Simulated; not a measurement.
# NaFeO2 (R-3m): phonons up a ladder of methods, part 4 of 4

Aim: how much do the phonons of NaFeO2 (R-3m) hang on the functional and the potentials, and what does each cost?

DFT PBEsol+U, scalar-relativistic, plane waves, PAW; PAW set soft_1 (the session's first sound run).

So far, highest optical mode at the zone centre (no LO-TO term) (cm⁻¹): step 10 (phonons at this level, U eff Fe: 5.3 eV, level PBEsol+U, PAW; PAW set soft 1) 528; step 12 (phonons at this level, level PBEsol, PAW; PAW set soft 1) 513.

## Step 13: Relaxation at the next level, level LDA+U, PAW; PAW set soft 1, U eff Fe: 5.3 eV

LDA is the simplest rung. It overbinds, so a smaller cell is to be expected. The cell is relaxed at this level first, starting from the base cell; the level goes from PBEsol+U, PAW; PAW set soft_1 to LDA+U, PAW; PAW set soft_1.

This step: DFT LDA+U, scalar-relativistic, plane waves, PAW; PAW set soft_1.

Contents of input.yaml:

```yaml
crystal:
  lattice:
    - [1.5192128527, 0.8771179495, 5.3618550288]
    - [-1.5192128527, 0.8771179495, 5.3618550288]
    - [0.0, -1.7542358989, 5.3618550288]
  atoms:
    - { symbol: Na, position: [0.0, 0.0, 0.0] }
    - { symbol: Fe, position: [0.5, 0.5, 0.5], spin: 4.37 }
    - { symbol: O, position: [0.7656212941, 0.7656212941, 0.7656212941], spin: 0.33 }
    - { symbol: O, position: [0.2343787059, 0.2343787059, 0.2343787059], spin: 0.33 }
kpoints:
  mp_grid: { grid: [9, 9, 9] }
hamiltonian:
  xc: lda
  hubbard:
    sites: [{ species: Fe, l: d, u_eff: 5.3 }]
    projectors: ortho-atomic
  pseudopotentials: { kind: paw, paw: { folder: soft_1 }, xc_functional: pbe }
scf:
  occupations: { method: gaussian, width: 0.02 }
output:
  forces: true
  stress: true
  eigenvalues: true
  populations: true
magnetization:
  spin_polarized: true
relax:
  adjacent_minimum: "off"
  f_tol: 0.001
  max_steps: 60
  cell: { stress_tol: 0.01 }
```

Launch:

```
dft run input.yaml --threads 4 --pin off --max-ram 16384MiB --backend cpu --events-out ev --progress --plain --runs-dir out
```

Numbers of over 12 decimals in the logs are rounded to 6 here.

What it wrote:

```text
[...]
Crystal: 4 atoms, lattice volume = 42.869 Å³
Basis set: ecut = 420 eV, 827 PW (Γ), FFT grids on a1−a3, a2−a3, a3
Bands: 26, of which v1, the nominal top of the filled ones, is band 19 counted from 1 (18 counted from 0)
Symmetry: 12 space group operations
[...]
k-points: 85 of 729
[...]
- { symbol: Fe, position: [0.500000, 0.500000, 0.500000] }
    - { symbol: O, position: [0.764900, 0.764900, 0.764900] }
    - { symbol: O, position: [0.235100, 0.235100, 0.235100] }
--- Löwdin populations: 4 sites ---
  site symbol       q [e]    m [muB]
     0     Na      8.2951     0.0116
     1     Fe     14.3742     4.1377
     2      O      7.0549     0.4132
     3      O      7.0549     0.4132
  spilling = 0.005970 (of n_electrons = 37.000000)
[key lines of the parts left out:]
SCF converged after 8 iterations
Magnetization: 5.0000 μB (21.0000 up, 16.0000 down)
Free energy (F): -6995.381726 eV
Fermi energy:    9.686048 eV
P = ⅓ Tr σ = -0.0001 GPa (-0.001 kbar)
```

It took 28 s on 4 threads of Arm Neoverse V1, shared host; peak memory 0.53 GiB.

Step by step:

```
step  energy less that of the first step (eV)  largest force component (eV/Å)  pressure (GPa)  volume (Å³)
   1                                   0.0000                          0.1659           -5.77        42.87
   2                                  -0.0295                          0.0371           -2.36        41.83
   3                                  -0.0374                          0.0029            0.17        41.05
   4                                  -0.0373                          0.0003            0.00        41.10
  5*                                  -0.0322                          0.0012           -0.20        41.10
   6                                  -0.0325                          0.0005            0.00        41.04
  7*                                  -0.0323                          0.0004           -0.01        41.04
   8                                  -0.0323                          0.0001            0.00        41.04
  9*                                  -0.0323                          0.0001            0.00        41.04
```

Relaxation steps marked * repeat the geometry before them on a plane-wave basis chosen anew for their cell, so energy and pressure can jump there.

The run keeps the 12 symmetry operations that it works with, so distortions that break them were not tested.

```
conventional cell, symmetrised  before   after  change
                         a (Å)   3.038   3.001  -1.2 %
                         b (Å)   3.038   3.001  -1.2 %
                         c (Å)  16.086  15.782  -1.9 %
              volume (Å³/atom)   10.72   10.26  -4.3 %
```

The atoms that moved most (Å, as changes of fractional coordinates times the final cell):

```
atom     dx     dy      dz  length
  O4  0.000  0.000   0.011   0.011
  O3  0.000  0.000  -0.011   0.011
```

Numbers from this step:

| Item | Value |
| --- | --- |
| magnetization | 5.000 μB |
| absolute magnetization | 5.000 μB |
| site moments | 0.008522, 3.933, 0.3166, 0.3166 μB |
| pressure | -1.40e-4 GPa |
| gap on the k-mesh | 1.518 eV |
| volume per atom | 10.26 Å³ |
| gap by spin | 3.648, 2.336 eV |
| direct gap on mesh | 1.697 eV |

The volume is 10.26 Å³/atom, -4.3 % against the base level.

The cell shrank by 4.3 % in volume. First to last step the energy falls by 0.032 eV, across changes of basis; the largest move, 0.011 Å, is that of O4 and 1 other atom alike.

## Step 14: Phonons at this level, U eff Fe: 5.3 eV, level LDA+U, PAW; PAW set soft 1

Phonons at this level's own cell.

input.yaml, the sections that differ from step 13:

```yaml
crystal:
  lattice:
    - [1.5006531618, 0.866402507, 5.2607085436]
    - [-1.5006531618, 0.866402507, 5.2607085436]
    - [0.0, -1.7328050139, 5.2607085436]
  atoms:
    - { symbol: Na, position: [0.0, 0.0, 0.0] }
    - { symbol: Fe, position: [0.5, 0.5, 0.5], spin: 4.33 }
    - { symbol: O, position: [0.7649002312, 0.7649002312, 0.7649002312], spin: 0.35 }
    - { symbol: O, position: [0.2350997688, 0.2350997688, 0.2350997688], spin: 0.35 }
scf:
  occupations: { method: gaussian, width: 0.02 }
  convergence: { dr2_threshold: 1.0e-10 }
output:
  eigenvalues: true
  populations: true
phonons:
  method: dfpt
  dielectric: true
  rigid_motions: translations
# kpoints, hamiltonian, magnetization: as in step 13
# relax: removed
```

What it wrote:

```text
[...]
Crystal: 4 atoms, lattice volume = 41.039 Å³
Basis set: ecut = 420 eV, 791 PW (Γ), exchange–correlation on 80×80×80 points (8 copies of the dense FFT grid, shifted against one another)
Bands: 26, of which v1, the nominal top of the filled ones, is band 19 counted from 1 (18 counted from 0)
Symmetry: 12 space group operations
[...]
ω (cm⁻¹)  modes    IR ((D/Å)²/amu)
[...]
352.96      1             0.9126
        360.80      2             0.0000
        544.73      1             0.0000
        572.88      1             8.2901
--- Löwdin populations: 4 sites ---
  site symbol       q [e]    m [muB]
     0     Na      8.2951     0.0116
     1     Fe     14.3742     4.1377
     2      O      7.0549     0.4132
     3      O      7.0549     0.4132
  spilling = 0.005970 (of n_electrons = 37.000000)
[key lines of the parts left out:]
SCF converged after 4 iterations
Magnetization: 5.0000 μB (21.0000 up, 16.0000 down)
Free energy (F): -6995.381727 eV
Fermi energy:    9.686054 eV
```

The job ended after 3.4 min (4 threads; peak memory 2 GiB; 13 min of CPU time).

Without the LO-TO term. Patterns of degenerate modes are one choice out of their space. Modes at Γ, with each element's share of the kinetic energy:

```
mode  frequency (cm⁻¹)  symmetry  Na %  Fe %  O %
   1               0.0  acoustic    21    50   29
   2               0.0  acoustic    21    50   29
   3               0.0  acoustic    21    50   29
   4             181.6        Eu    72    28    0
   5             181.6        Eu    72    28    0
   6             305.9       A2u    78     8   14
   7             317.8        Eu     7    22   71
   8             317.8        Eu     7    22   71
   9             360.8        Eg     0     0  100
  10             360.8        Eg     0     0  100
  11             465.9       A2u     1    42   57
  12             544.7       A1g     0     0  100
```

The highest optical mode at the zone centre (no LO-TO term) is 544.7 cm⁻¹, +17.1 cm⁻¹ against the base run, at a volume -4.3 % from the base. Acoustic zeros apart, the lowest mode solved is real, 182 cm⁻¹.

## Step 15: The series together

Times are for 4 threads of Arm Neoverse V1, shared host. The series side by side:

```
no.                          level  highest optical mode at the zone centre (no LO-TO term) (cm⁻¹)  volume per atom (Å³)  lowest optical zone-centre mode (cm⁻¹)     time  memory (GiB)
  1  PBEsol+U, PAW; PAW set soft_1                                                           527.6                 10.72                                   170.3  3.5 min           2.3
  2    PBEsol, PAW; PAW set soft_1                                                           513.2                 10.51                                   156.0  2.2 min           1.4
  3     LDA+U, PAW; PAW set soft_1                                                           544.7                 10.26                                   181.6  3.4 min           2.0
```

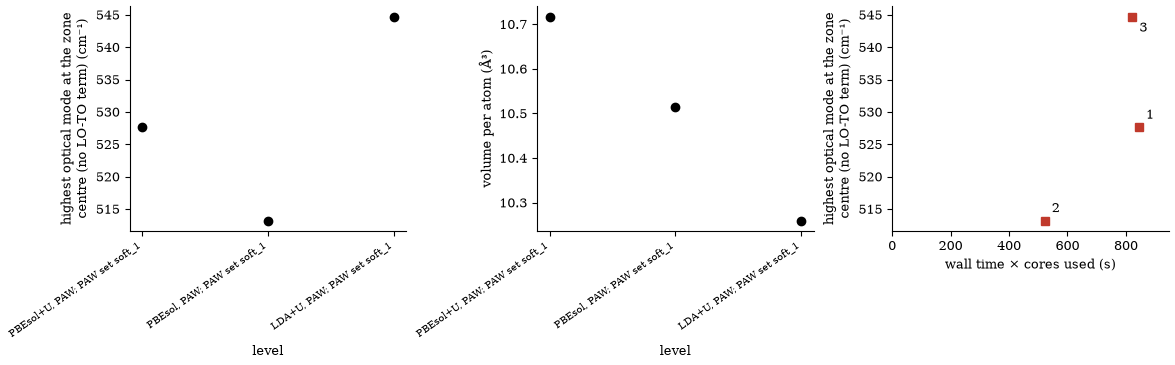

The series as plots; the last panel sets the first result against cost, with the runs numbered as in the table.

## Step 16: The ladder

All rungs together, with their cost.

Cost is the CPU time of the rung's last relaxation and its phonon run, which differ in method or in what they compute, so the costs are not like for like. Ladder, by row:

```
                        level  volume (Å³/atom)  gap on mesh (eV)  highest optical mode at Γ (cm⁻¹)  lowest solved mode, acoustic zeros apart (cm⁻¹)  highest frequency (cm⁻¹)  zero-point energy (eV/cell)  mean ε∞  core-minutes
PBEsol+U, PAW; PAW set soft_1             10.72              1.81                             527.6                                            170.3                         –                            –    4.578          13.9
  PBEsol, PAW; PAW set soft_1             10.52                 0                             513.2                                              156                         –                            –        –           9.9
   LDA+U, PAW; PAW set soft_1             10.26             1.518                             544.7                                            181.6                         –                            –    4.634          14.7
```

## Step 17: What came out

```yaml
highest_optical_mode_at_the_zone_centre_no_lo_to_term_pbesol_u_paw_paw_set_soft_1: 528 cm⁻¹
highest_optical_mode_at_the_zone_centre_no_lo_to_term_pbesol_paw_paw_set_soft_1: 513 cm⁻¹
highest_optical_mode_at_the_zone_centre_no_lo_to_term_lda_u_paw_paw_set_soft_1: 545 cm⁻¹
```

**Reading.** Across the rungs the highest optical mode at the zone centre (no LO-TO term) spans 513 cm⁻¹ (PBEsol, PAW; PAW set soft_1) to 545 cm⁻¹ (LDA+U, PAW; PAW set soft_1), a spread of 6.0 % of the base value, while the cell spans 10.26 (LDA+U, PAW; PAW set soft_1) to 10.72 Å³/atom (PBEsol+U, PAW; PAW set soft_1). The phonon runs cost from 8.4 min (PBEsol, PAW; PAW set soft_1) to 13 min (PBEsol+U, PAW; PAW set soft_1) of CPU time. The rungs differ in method, mesh or in what they compute (field response, Raman tensors), so these times are not like for like. The lowest optical mode at Γ spans 156 cm⁻¹ (PBEsol, PAW; PAW set soft_1) to 182 cm⁻¹ (LDA+U, PAW; PAW set soft_1). The gap on the mesh is under 0.05 eV for PBEsol, PAW; PAW set soft_1 and larger for the other rungs. The magnetic start carried on was not the lowest tried: another (antiferromagnetic, q = (0, 0, 0.5)) ended 0.8 meV/atom lower in single points. The magnetic state is the one that the run reached from its starting moments; a lower one was not ruled out. With no gap, or one that is small against the smearing, the frequencies hang on the k mesh and the smearing, most of all near Kohn anomalies. A semilocal functional can close a gap that the real compound would have, so the metallic treatment may be an artefact of the level. The PAW files were made for PBE and serve the other functionals too. These are harmonic frequencies at zero temperature: anharmonic shifts, linewidths and thermal expansion are left out.

[Logs are printed without paths, hosts, clocks, repeated set-up lines and the standing remarks that a program may print on its own settings, such as how far it seeks lower states.]

[Hosts, paths, dates, database ids (printed as entryN), source tags and the programs' standing remarks are cut or masked in the printed files.]
